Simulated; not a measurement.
# GeH₂Br (doublet): inputs that go wrong

2 inputs are run for GeH₂Br (doublet) as typed; the log has to tell whether the result can be used and what must change.

Method: the settings change from run to run; program: unnamed code, Gaussian basis.

26 further runs of the same task are left out: 13 that didn't finish, 13 set aside as unsound or not needed.

**1. What is computed**

The geometry is a PBE0/def2-TZVP stationary point (not a proven minimum) of the parent state, kept for this charge and spin. No spin-orbit coupling is included. The filled d shell of Ge, Br may be among the frozen orbitals whatever the setting's name suggests; the logs give the count.

4 atoms, charge 0, spin multiplicity 2.

Atoms are counted from 1 here; the program's logs count them from 0.

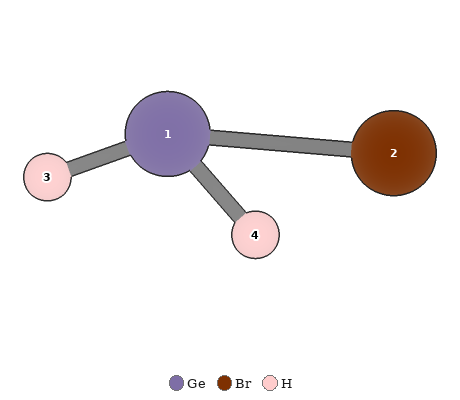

The geometry (germanium purple, bromine brown, hydrogen pink); atoms are numbered from 1 in the order of the file.

Coordinates:

```
atom   x (Å)    y (Å)    z (Å)
 Ge1  0.0000   0.4611   0.6275
 Br2  0.0000   0.4176  -2.1626
  H3  0.0000  -0.1726   2.0682
  H4  0.0000  -0.7061  -0.5332
```

**2. Try 1**

in.yaml reads:

```yaml
crystal:
  periodic: [false, false, false]
  atoms:
    - {symbol: Ge, position_ang: [-0.000001, 0.244020, 0.332098]}
    - {symbol: Br, position_ang: [-0.000001, 0.220996, -1.144445]}
    - {symbol: H, position_ang: [0.000007, -0.091365, 1.094503]}
    - {symbol: H, position_ang: [-0.000005, -0.373651, -0.282156]}
basis:
  gaussian: {orbitals: cc-pVDZ}
magnetization: {spin_polarized: true, initial_magnetization: 1}
correlation: {method: mp2, electrons: outside_noble_gas}
```

Started as:

```
dft run in.yaml --threads 1 --pin off --events-out ev --progress --plain --max-ram 2393MiB
```

What it wrote:

```text
Functional definition: HF
  name "HF"
  cite "Fock, Z. Phys. 61, 126 (1930) doi:10.1007/BF01340294"
  parent pbe
  exchange = exact_x
  correlation = 0
732 factors; integrals over basis functions are off by at most 4.5e-4 eV
mean field evaluation 1: about -126440.1729 eV, gradient 1.4e1 eV
mean field evaluation 2: about -126440.3064 eV, gradient 1.4e1 eV
mean field evaluation 4: about -126441.5855 eV, gradient 1.4e0 eV
mean field evaluation 8: about -126441.6144 eV, gradient 5.1e-3 eV
mean field evaluation 16: about -126441.5088 eV, gradient 1.7e0 eV
mean field evaluation 32: about -126440.6547 eV, gradient 4.8e-2 eV
mean field -126441.61440207 eV, -4646.6436240717 hartree, gradient 2.5e-6 eV, S^2 0.763633; 4 other end points of the search recorded, 0 dependent functions left out
28 core orbitals not correlated: weight in the atoms' cores, before any rotation towards them, 0.899 or more for the frozen orbitals, at most 0.097 for the correlated occupied ones
reference -126441.61440207 eV, -4646.6436240717 hartree; 7, 6 occupied and 29, 30 virtual orbitals, 732 factors
second order -5.77730366 eV of doubles, -0.00000000 eV of singles
Total energy: -126447.39170573 eV, -4646.8559360652 hartree
```

It took 3.1 s on 1 thread of Arm Neoverse V2, shared host.

**Diagnosis.** The run converged, which proves nothing about the input. The coordinates are scaled by the bohr-ångström factor. The shortest distance is 0.83 Å, against 1.57 Å in the geometry of step 1. Its energy belongs to another geometry. Fix: restore the coordinates in ångström.

**3. Try 2**

in.yaml reads:

```yaml
crystal:
  periodic: [false, false, false]
  atoms:
    - {symbol: Ge, position_ang: [-0.000001, 0.467603, -2.112594]}
    - {symbol: Br, position_ang: [-0.000001, 0.417603, -2.162594]}
    - {symbol: H, position_ang: [0.000013, -0.172647, 2.068221]}
    - {symbol: H, position_ang: [-0.000010, -0.706068, -0.533175]}
basis:
  gaussian: {orbitals: aug-cc-pVDZ}
magnetization: {spin_polarized: false, initial_magnetization: 1}
correlation: {active_space: {ras: {orbitals: [6, 1, 55], electrons: 13, max_holes: 2, max_particles: 2}, fixed_orbitals: true}}
```

The command is unchanged.

What it wrote, shortened:

```text
Functional definition: HF
  name "HF"
  cite "Fock, Z. Phys. 61, 126 (1930) doi:10.1007/BF01340294"
  parent pbe
[...]
960 factors; integrals over basis functions are off by at most 6.1e-4 eV
[...]
a density is far from that of the atoms, so the factors are made again for it
1151 factors; integrals over basis functions are off by at most 2.1e-4 eV
[...]
mean field 3733.85146352 eV, 137.2165103890 hartree, gradient 1.3e-6 eV, S^2 0.750000; 3 other end points of the search recorded, 0 dependent functions left out
reference 3733.85146352 eV, 137.2165103890 hartree; 35, 34 occupied and 55, 56 virtual orbitals, 1151 factors
state 3731.27183867 eV, 137.1217109241 hartree
Total energy: 3731.27183867 eV, 137.1217109241 hartree
```

Wall time 27 s (1 thread of Arm Neoverse V2, shared host).

What is wrong: The run converged, which proves nothing about the input. One atom lies on top of another. The shortest distance is 0.07 Å, against 1.57 Å in the geometry of step 1. Its energy belongs to another geometry. Cure: restore its position.

**4. Summary**

```
try               level      ended                                                   cause   time
  1  MP2 on UHF/cc-pVDZ  converged  the coordinates are scaled by the bohr-ångström factor  3.1 s
  2    CISD/aug-cc-pVDZ  converged                         one atom lies on top of another   27 s
```

2 converged. The input that converges on a wrong geometry or spin is the dangerous one: no error points at it, so geometry and ⟨S²⟩ have to be checked.
